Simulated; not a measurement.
# Rb₂Te: how pressure changes the gap

Rb₂Te in the cubic space group Fm3̄m, with a = 8.264 Å. The cell was relaxed at a row of set volumes; bands by the unnamed code with LDA.

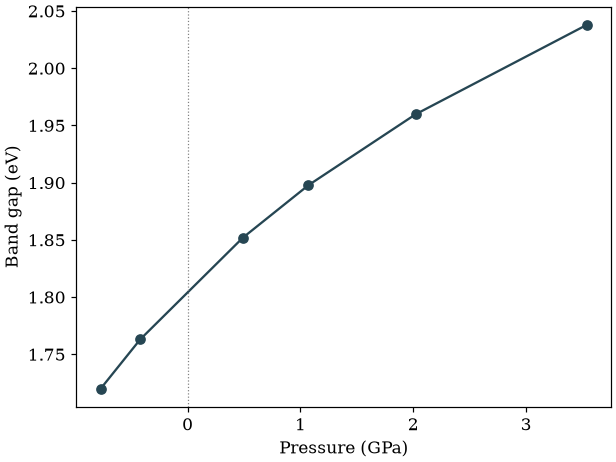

Near zero pressure the gap widens by about 98 meV/GPa. At 3.5 GPa it has come to 2.04 eV. The curve flattens towards high pressure. Negative pressure stands for a crystal that is stretched. The gap itself is probably too small, as LDA gaps mostly are. Spin–orbit coupling is left out. Whether Rb₂Te takes this structure at room conditions isn't tested here.

Values given without a source come from calculations.

Wall times in the study that this comes from, which may hold more runs than are used here (unnamed code, LDA, Rb2Te, 3 atoms, cutoff 420 eV), all on 4 threads of Arm Neoverse V1, shared host:

| run | k-mesh | dense mesh | runs | wall time |
| --- | --- | --- | --- | --- |
| SCF | 4×4×4 | – | 1 | 0.64 s |
| cell relaxation | 6×6×6 | – | 3 | 2 to 4.5 s each |
| SCF | 6×6×6 | – | 6 | 0.82 to 1.3 s each |
| SCF, dense-mesh levels and bands, from a saved state | 6×6×6 | 10×10×10 | 6 | 2.9 to 3.6 s each |
| SCF and states at listed k-points, from a saved state | 6×6×6 | – | 6 | 4.6 to 5.8 s each |
